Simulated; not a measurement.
# Charge states of V_O(2) in B₂O₃

An O vacancy (V_O(2)) in B₂O₃ (Cmc2₁), in a supercell of 80 atoms. The energies are LDA results of an electronic-structure code, at geometries from PBEsol. The number in brackets tells inequivalent sites apart, in the order of the run's input. Zero on the horizontal axis is the valence edge.

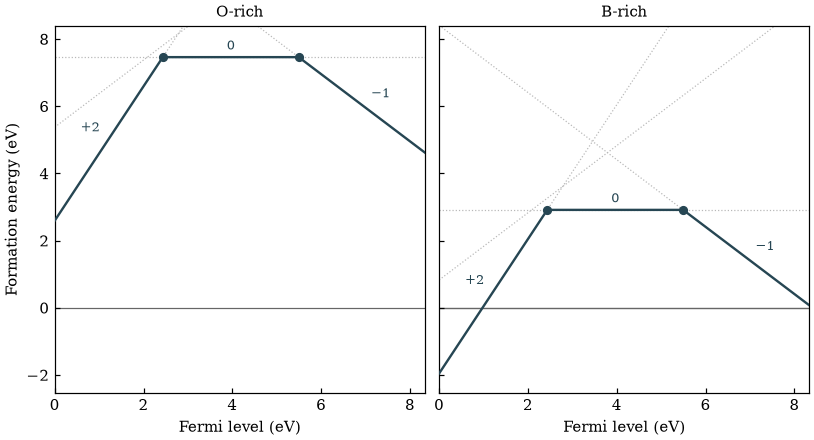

From the valence edge to the conduction edge the lowest charge state goes +2 → 0 → −1. The transition levels are ε(+2/0) = 2.43 eV and ε(0/−1) = 5.49 eV above the valence edge. +1 is never the lowest state: the defect goes from +2 straight to 0, which is called negative-U behaviour. Going from O-rich to B-rich conditions lowers all formation energies by 4.55 eV and leaves the transition levels where they are. Dotted lines continue the other charge states. Under B-rich conditions the energy falls below zero for some positions of the Fermi level, where the crystal would take up the defect by itself. Compounds other than the host aren't considered in these limits. Charge states from +2 to −1 were run. Charged states carry corrections for the periodic images and the potential's zero, of up to 0.91 eV. The gap of 8.34 eV is that of LDA, which is as a rule too small; with a hybrid functional levels can move by an eV or more too.

Values given without a source come from calculations.

Measured cost of this study's runs, whether or not they are used above, all on 2 threads of Arm Neoverse V2, shared host:

| run | level | formula | atoms | charge | k-mesh | cutoff | wall time |
| --- | --- | --- | --- | --- | --- | --- | --- |
| SCF | LDA, spin-polarised | B32O47 | 79 | -1 | 1×1×1 | 420 eV | 42 s |
| SCF | LDA | B32O47 | 79 | 0 | 1×1×1 | 420 eV | 17 s |
| SCF | LDA, spin-polarised | B32O47 | 79 | +1 | 1×1×1 | 420 eV | 41 s |
| SCF | LDA | B32O47 | 79 | +2 | 1×1×1 | 420 eV | 17 s |
| SCF and bands | LDA | B2O3 | 10 | 0 | 2×2×2 | 420 eV | 26 s |
| place-levels (post-processing) | LDA | B32O47 | 79 | 0 | – | – | 0.22 s |

Each time is that of one step. Some steps read the files of earlier runs, which need not all be listed here.
